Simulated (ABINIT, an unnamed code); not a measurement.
# Mo (Im-3m): electron-phonon coupling, part 3 of 6

Wanted: the coupling constant λ of Mo (Im-3m) at ambient pressure.

ABINIT 10.8.3; DFT PBE, scalar-relativistic, plane waves, PseudoDojo norm-conserving pseudopotentials.

So far. Step 3 (Relaxing the cell and atoms): The volume changes by +1.4 % in this run and stands +1.4 % from the first cell. Step 4 (Ground state): The cell stands at -0.57 GPa: the relaxation ran with a smoothed and higher cutoff, and the difference is a stress of the finite basis. The relaxed cell has a = 3.161 Å (conventional setting).

## Step 7: Dispersion

anaddb transforms the dynamical matrices to force constants and back along the path; points of the mesh come back as solved, but for the sum rule and, in polar crystals, the LO-TO term at Γ; the rest is interpolation.

The input, anaddb.abi:

```
ddb_filepath "all_DDB"
output_file "anaddb.abo"
outdata_prefix "anaddb"
ifcflag 1
ngqpt 4 4 4
nqshft 1
q1shft 0.0 0.0 0.0
asr 1
chneut 0
dipdip 0
dipquad 0
quadquad 0
enunit 0
eivec 0
nph1l 62
qph1l 
    0.0 0.0 0.0 1.0
    0.05 -0.05 0.05 1.0
    0.1 -0.1 0.1 1.0
    0.15 -0.15 0.15 1.0
    0.2 -0.2 0.2 1.0
    0.25 -0.25 0.25 1.0
    0.3 -0.3 0.3 1.0
    0.35 -0.35 0.35 1.0
    0.4 -0.4 0.4 1.0
    0.45 -0.45 0.45 1.0
    0.5 -0.5 0.5 1.0
    0.45 -0.45 0.5 1.0
    0.4 -0.4 0.5 1.0
    0.35 -0.35 0.5 1.0
    0.3 -0.3 0.5 1.0
    0.25 -0.25 0.5 1.0
    0.2 -0.2 0.5 1.0
    0.15 -0.15 0.5 1.0
    0.1 -0.1 0.5 1.0
    0.05 -0.05 0.5 1.0
    0.0 0.0 0.5 1.0
    0.0 0.0 0.45 1.0
    0.0 0.0 0.4 1.0
    0.0 0.0 0.35 1.0
    0.0 0.0 0.3 1.0
    0.0 0.0 0.25 1.0
    0.0 0.0 0.2 1.0
    0.0 0.0 0.15 1.0
    0.0 0.0 0.1 1.0
    0.0 0.0 0.05 1.0
    0.0 0.0 0.0 1.0
    0.025 0.025 0.025 1.0
    0.05 0.05 0.05 1.0
    0.075 0.075 0.075 1.0
    0.1 0.1 0.1 1.0
    0.125 0.125 0.125 1.0
    0.15 0.15 0.15 1.0
    0.175 0.175 0.175 1.0
    0.2 0.2 0.2 1.0
    0.225 0.225 0.225 1.0
    0.25 0.25 0.25 1.0
    0.275 0.175 0.275 1.0
    0.3 0.1 0.3 1.0
    0.325 0.025 0.325 1.0
    0.35 -0.05 0.35 1.0
    0.375 -0.125 0.375 1.0
    0.4 -0.2 0.4 1.0
    0.425 -0.275 0.425 1.0
    0.45 -0.35 0.45 1.0
    0.475 -0.425 0.475 1.0
    0.5 -0.5 0.5 1.0
    0.25 0.25 0.25 1.0
    0.225 0.225 0.275 1.0
    0.2 0.2 0.3 1.0
    0.175 0.175 0.325 1.0
    0.15 0.15 0.35 1.0
    0.125 0.125 0.375 1.0
    0.1 0.1 0.4 1.0
    0.075 0.075 0.425 1.0
    0.05 0.05 0.45 1.0
    0.025 0.025 0.475 1.0
    0.0 0.0 0.5 1.0
```

The input, mrgddb.in:

```
all_DDB
merged
8
dfpt_gammao_DDB
dfpt_qo_DS1_DDB
dfpt_qo_DS2_DDB
dfpt_qo_DS3_DDB
dfpt_qo_DS4_DDB
dfpt_qo_DS5_DDB
dfpt_qo_DS6_DDB
dfpt_qo_DS7_DDB
```

On the command line:

```
> mrgddb < mrgddb.in > mrgddb.log
> OMP_NUM_THREADS=1 anaddb anaddb.abi > anaddb.log
```

Numbers of over 12 decimals in the logs are rounded to 6 here.

anaddb.abo, the main output file:

```text
[banners, grids, parts of the stress and lines that vanish by symmetry left out]
-outvars_anaddb: echo values of input variables ----------------------

 Flags :
[...]
Phonon wavevector (reduced coordinates) :  0.00000  0.00000  0.00000
 Phonon energies in Hartree :
[...]
Phonon frequencies in cm-1    :
-  0.000000E+00  0.000000E+00  0.000000E+00
[...]
Phonon wavevector (reduced coordinates) :  0.05000 -0.05000  0.05000
 Phonon energies in Hartree :
[...]
Phonon frequencies in cm-1    :
-  3.683196E+01  3.683196E+01  6.472091E+01
[...]
Phonon wavevector (reduced coordinates) :  0.10000 -0.10000  0.10000
 Phonon energies in Hartree :
[...]
Phonon frequencies in cm-1    :
-  7.100844E+01  7.100844E+01  1.240893E+02
[...]
Phonon wavevector (reduced coordinates) :  0.15000 -0.15000  0.15000
 Phonon energies in Hartree :
[...]
Phonon frequencies in cm-1    :
-  1.008691E+02  1.008691E+02  1.744593E+02
  Phonon wavevector (reduced coordinates) :  0.20000 -0.20000  0.20000
 Phonon energies in Hartree :
[...]
Phonon frequencies in cm-1    :
-  1.260462E+02  1.260462E+02  2.139587E+02
  Phonon wavevector (reduced coordinates) :  0.25000 -0.25000  0.25000
 Phonon energies in Hartree :
[...]
Phonon frequencies in cm-1    :
-  1.468893E+02  1.468893E+02  2.409339E+02
  Phonon wavevector (reduced coordinates) :  0.30000 -0.30000  0.30000
 Phonon energies in Hartree :
[...]
Phonon frequencies in cm-1    :
-  1.636161E+02  1.636161E+02  2.528139E+02
  Phonon wavevector (reduced coordinates) :  0.35000 -0.35000  0.35000
 Phonon energies in Hartree :
[...]
Phonon frequencies in cm-1    :
-  1.760557E+02  1.760557E+02  2.474698E+02
  Phonon wavevector (reduced coordinates) :  0.40000 -0.40000  0.40000
 Phonon energies in Hartree :
[...]
Phonon frequencies in cm-1    :
-  1.841357E+02  1.841357E+02  2.269711E+02
  Phonon wavevector (reduced coordinates) :  0.45000 -0.45000  0.45000
 Phonon energies in Hartree :
[...]
Phonon frequencies in cm-1    :
-  1.883719E+02  1.883719E+02  2.016758E+02
  Phonon wavevector (reduced coordinates) :  0.50000 -0.50000  0.50000
 Phonon energies in Hartree :
[...]
Phonon frequencies in cm-1    :
-  1.896374E+02  1.896374E+02  1.896374E+02
  Phonon wavevector (reduced coordinates) :  0.45000 -0.45000  0.50000
 Phonon energies in Hartree :
[...]
Phonon frequencies in cm-1    :
-  1.890278E+02  1.923853E+02  1.927109E+02
  Phonon wavevector (reduced coordinates) :  0.40000 -0.40000  0.50000
 Phonon energies in Hartree :
[...]
Phonon frequencies in cm-1    :
-  1.872160E+02  1.999646E+02  2.005763E+02
  Phonon wavevector (reduced coordinates) :  0.35000 -0.35000  0.50000
 Phonon energies in Hartree :
[...]
Phonon frequencies in cm-1    :
-  1.842324E+02  2.100339E+02  2.107279E+02
[...]
Phonon wavevector (reduced coordinates) :  0.17500  0.17500  0.32500
 Phonon energies in Hartree :
[...]
Phonon frequencies in cm-1    :
-  2.039555E+02  2.067517E+02  2.244117E+02
  Phonon wavevector (reduced coordinates) :  0.15000  0.15000  0.35000
 Phonon energies in Hartree :
[...]
Phonon frequencies in cm-1    :
-  1.978244E+02  2.056925E+02  2.313722E+02
  Phonon wavevector (reduced coordinates) :  0.12500  0.12500  0.37500
 Phonon energies in Hartree :
[...]
Phonon frequencies in cm-1    :
-  1.895993E+02  2.043834E+02  2.389466E+02
  Phonon wavevector (reduced coordinates) :  0.10000  0.10000  0.40000
 Phonon energies in Hartree :
[...]
Phonon frequencies in cm-1    :
-  1.796718E+02  2.028201E+02  2.464760E+02
  Phonon wavevector (reduced coordinates) :  0.07500  0.07500  0.42500
 Phonon energies in Hartree :
[...]
Phonon frequencies in cm-1    :
-  1.690077E+02  2.011606E+02  2.532538E+02
  Phonon wavevector (reduced coordinates) :  0.05000  0.05000  0.45000
 Phonon energies in Hartree :
[...]
Phonon frequencies in cm-1    :
-  1.591698E+02  1.996677E+02  2.586266E+02
  Phonon wavevector (reduced coordinates) :  0.02500  0.02500  0.47500
 Phonon energies in Hartree :
[...]
Phonon frequencies in cm-1    :
-  1.520942E+02  1.986256E+02  2.620733E+02
  Phonon wavevector (reduced coordinates) :  0.00000  0.00000  0.50000
 Phonon energies in Hartree :
[...]
Phonon frequencies in cm-1    :
-  1.495002E+02  1.982512E+02  2.632603E+02
-
```

Read from the output:

```yaml
lowest_frequency_on_the_path: 0 cm⁻¹
```

Anaddb. Phonon branches along the path, in cm⁻¹:

```
    point  branch 1  branch 2  branch 3
        Γ         0         0         0
        H       190       190       190
        N       150       198       263
        Γ         0         0         0
        P       211       211       211
        H       190       190       190
jump to P       211       211       211
        N       150       198       263
```

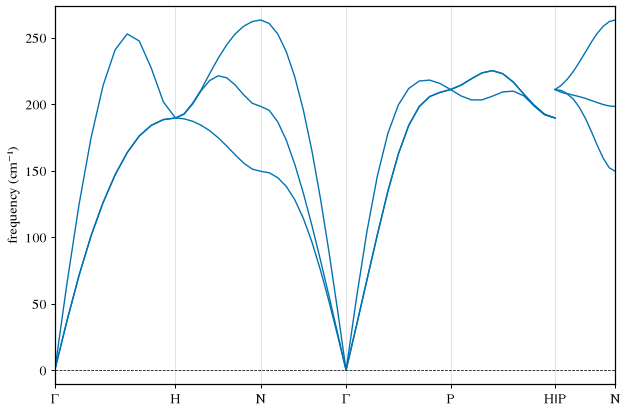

Phonon branches along the path.

All branches are real along the path.

## Step 8: Sums over the zone

Sums over the zone need many more wavevectors than were solved, so the interpolation is sampled on a dense mesh.

The input, anaddb.abi:

```
ddb_filepath "all_DDB"
output_file "anaddb.abo"
outdata_prefix "anaddb"
ifcflag 1
ngqpt 4 4 4
nqshft 1
q1shft 0.0 0.0 0.0
asr 1
chneut 0
dipdip 0
dipquad 0
quadquad 0
prtdos 2
ng2qpt 20 20 20
dosdeltae 4.5563e-06
ntemper 11
temperinc 100.0
tempermin 0.0
```

On the command line:

```
> OMP_NUM_THREADS=1 anaddb anaddb.abi > anaddb.log
```

anaddb.abo, the main output file:

```text
[banners, grids, parts of the stress and lines that vanish by symmetry left out]
-outvars_anaddb: echo values of input variables ----------------------

 Flags :
     ifcflag         1
 Miscellaneous information :
         asr         1
      chneut         0
 Interatomic Force Constants Inputs :
      dipdip         0
     dipquad         0
    quadquad         0
      ifcana         0
      ifcout         0
 Description of grid 1 :
        brav         1
       ngqpt         4         4         4
      nqshft         1
      q1shft
                     0.00000000E+00  0.00000000E+00  0.00000000E+00
 Phonon DOS information :
   dosdeltae  4.55630000E-06
    dossmear  4.55633525E-06
 Description of grid 2 (Fourier interp. or BZ sampling):
      ng2qpt        20        20        20
      ngrids         4
      q2shft         0.00000000E+00  0.00000000E+00  0.00000000E+00

================================================================================

 read the DDB information and perform some checks

  ==== Info on the Cryst% object ====
 Real(R)+Recip(G) space primitive vectors, cartesian coordinates (Bohr,Bohr^-1):
 R(1)= -2.9870503  2.9870503  2.9870503  G(1)=  0.0000000  0.1673892  0.1673892
 R(2)=  2.9870503 -2.9870503  2.9870503  G(2)=  0.1673892  0.0000000  0.1673892
 R(3)=  2.9870503  2.9870503 -2.9870503  G(3)=  0.1673892  0.1673892  0.0000000
 Unit cell volume ucvol=  1.0660746E+02 bohr^3
 Angles (23,13,12)=  1.09471221E+02  1.09471221E+02  1.09471221E+02 degrees
 Time-reversal symmetry is present
 Reduced atomic positions [iatom, xred, symbol]:
    1)    0.0000000  0.0000000  0.0000000  Mo

 DDB file with 8 blocks has been read.

================================================================================

 Calculation of the interatomic forces

       Homogeneous q point set in the B.Z.
 Grid q points  :       64
  1)   0.00000000E+00  0.00000000E+00  0.00000000E+00
  2)   2.50000000E-01  0.00000000E+00  0.00000000E+00
  3)   5.00000000E-01  0.00000000E+00  0.00000000E+00
  4)  -2.50000000E-01  0.00000000E+00  0.00000000E+00
  5)   0.00000000E+00  2.50000000E-01  0.00000000E+00
  6)   2.50000000E-01  2.50000000E-01  0.00000000E+00
  7)   5.00000000E-01  2.50000000E-01  0.00000000E+00
  8)  -2.50000000E-01  2.50000000E-01  0.00000000E+00
  9)   0.00000000E+00  5.00000000E-01  0.00000000E+00
 10)   2.50000000E-01  5.00000000E-01  0.00000000E+00
 11)   5.00000000E-01  5.00000000E-01  0.00000000E+00
 12)  -2.50000000E-01  5.00000000E-01  0.00000000E+00
 13)   0.00000000E+00 -2.50000000E-01  0.00000000E+00
 14)   2.50000000E-01 -2.50000000E-01  0.00000000E+00
[...]
58)   2.50000000E-01  5.00000000E-01 -2.50000000E-01
 59)   5.00000000E-01  5.00000000E-01 -2.50000000E-01
 60)  -2.50000000E-01  5.00000000E-01 -2.50000000E-01
 61)   0.00000000E+00 -2.50000000E-01 -2.50000000E-01
 62)   2.50000000E-01 -2.50000000E-01 -2.50000000E-01
 63)   5.00000000E-01 -2.50000000E-01 -2.50000000E-01
 64)  -2.50000000E-01 -2.50000000E-01 -2.50000000E-01

 The interatomic forces have been obtained

================================================================================

 Calculation of phonon density of states

 Average speed of sound partial sums:     0.1871899947E-02 (at units)
-                                   =           4.0951 [km/s]

 Debye frequency from partial sums:     0.1538758365E-02 (Ha)
-                                 =     0.1012454367E+02 (THz)
-Debye temperature from partial sums:     0.4859014609E+03 (K)

 Average speed of sound:     0.2016064954E-02 (at units)
-                      =           4.4105 [km/s]

 Debye frequency from DOS:     0.1657266361E-02 (Ha)
-                        =     0.1090428883E+02 (THz)
-Debye temperature from DOS:     0.5233233262E+03 (K)

-
```

This step gave:

* share of modes beyond 3i cm⁻¹ on the dense interpolated mesh: 0
* zero-point energy per atom: 35.44 meV
* heat capacity at 300 K: 23.21 J/(mol atoms K)
* vibrational entropy at 300 K: 28.81 J/(mol atoms K)

The phonon density of states has structure finer than the step of the table below, so its rows give means over 20 cm⁻¹, whole bins alone (the curve runs from -30 to 292 cm⁻¹). Peaks (cm⁻¹: height): 202.0: 0.0384, 248.0: 0.0316.

Tetrahedra. Table of phonon density of states by wavenumber; means over each step:

```
wavenumber (cm⁻¹)  phonon density of states (1/cm⁻¹/cell)
                0                                  1.5e-6
               20                                  6.2e-5
               40                                  3.7e-4
               60                                  9.4e-4
               80                                 0.00183
              100                                 0.00323
              120                                 0.00557
              140                                  0.0104
              160                                  0.0194
              180                                  0.0255
              200                                  0.0327
              220                                  0.0188
              240                                  0.0251
              260                                 0.00612
              280                                       0
```

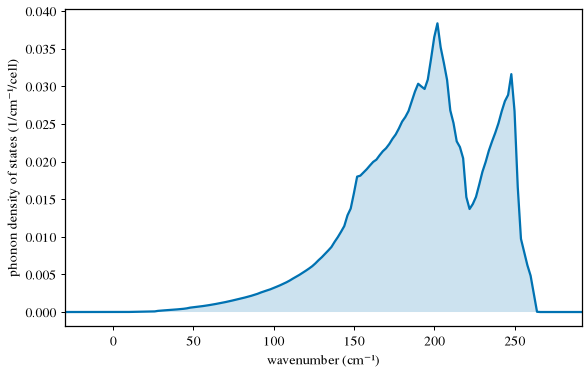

Phonon density of states against wavenumber.

Harmonic thermodynamic functions per atom, summed over the density of states scaled to three modes an atom; melting is ignored. Thermodynamic functions:

```
T (K)  F_vib (meV/atom)  S (J/mol-atom/K)  C_V (J/mol-atom/K)
    0             35.44                 0                   0
   50              35.3             1.217               3.951
  100             33.24             7.229               13.87
  200             18.95             19.75               21.27
  300             -6.46             28.81               23.21
  400            -39.99              35.6               23.95
  500            -79.78             40.99                24.3
  600            -124.6             45.44               24.49
  700            -173.7             49.22               24.61
  800            -226.5             52.52               24.69
  900            -282.5             55.43               24.74
 1000            -341.3             58.03               24.78
```

At 300 K the heat capacity has reached 93 % of the Dulong-Petit value.

## Step 9: Levels on a dense mesh

The coupling is a sum over pairs of states at the Fermi level and needs a much denser mesh than the density does.

The input, nscf.abi:

```
# bands on a dense mesh
iscf -2
getden_filepath "gso_DEN"
tolwfr 1.0d-16
nbdbuf 2
prtwf 1

# basis, mesh and filling
ecut 36.0
ngkpt 24 24 24
nshiftk 1
shiftk 0.0 0.0 0.0
istwfk *1
occopt 7
tsmear 0.01
nband 13
nstep 100
diemac 1000000.0
prtebands 0
prtgsr 0

# cell and atoms
acell 3*1.0 Angstrom
rprim 
    -1.580678951 1.580678951 1.580678951
    1.580678951 -1.580678951 1.580678951
    1.580678951 1.580678951 -1.580678951
ntypat 1
znucl 42
natom 1
typat 1
xred 
    0.0 0.0 0.0
pp_dirpath "./pseudo"
pseudos "Mo.upf"
```

On the command line:

```
> OMP_NUM_THREADS=1 mpirun -n 4 abinit nscf.abi > nscf.log
```

nscf.abo, the main output file:

```text
[banners, grids, parts of the stress and lines that vanish by symmetry left out]
- input  file    -> nscf.abi
- output file    -> nscf.abo
- root for input  files -> nscfi
[...]
Symmetries : space group Im -3 m (#229); Bravais cI (body-center cubic)
[...]
mpw =        1144          nfft =       27000          nkpt =         413
[...]
== DATASET  1 ==================================================================
[...]
cutoff_energies: {ecut:  36.0, pawecutdg:  -1.0, }
[...]
-outvars: echo values of variables after computation
            acell      1.8897261259E+00  1.8897261259E+00  1.8897261259E+00 Bohr
================================================================================
```

(Continued in part 4 of 6.)

[Host names and launcher messages were left out of these logs when they were recorded.]

[Logs are printed without paths, hosts, clocks, repeated set-up lines and the standing remarks that a program may print on its own settings, such as how far it seeks lower states.]

[Hosts, paths, dates, database ids (printed as entryN), source tags and the programs' standing remarks are cut or masked in the printed files.]
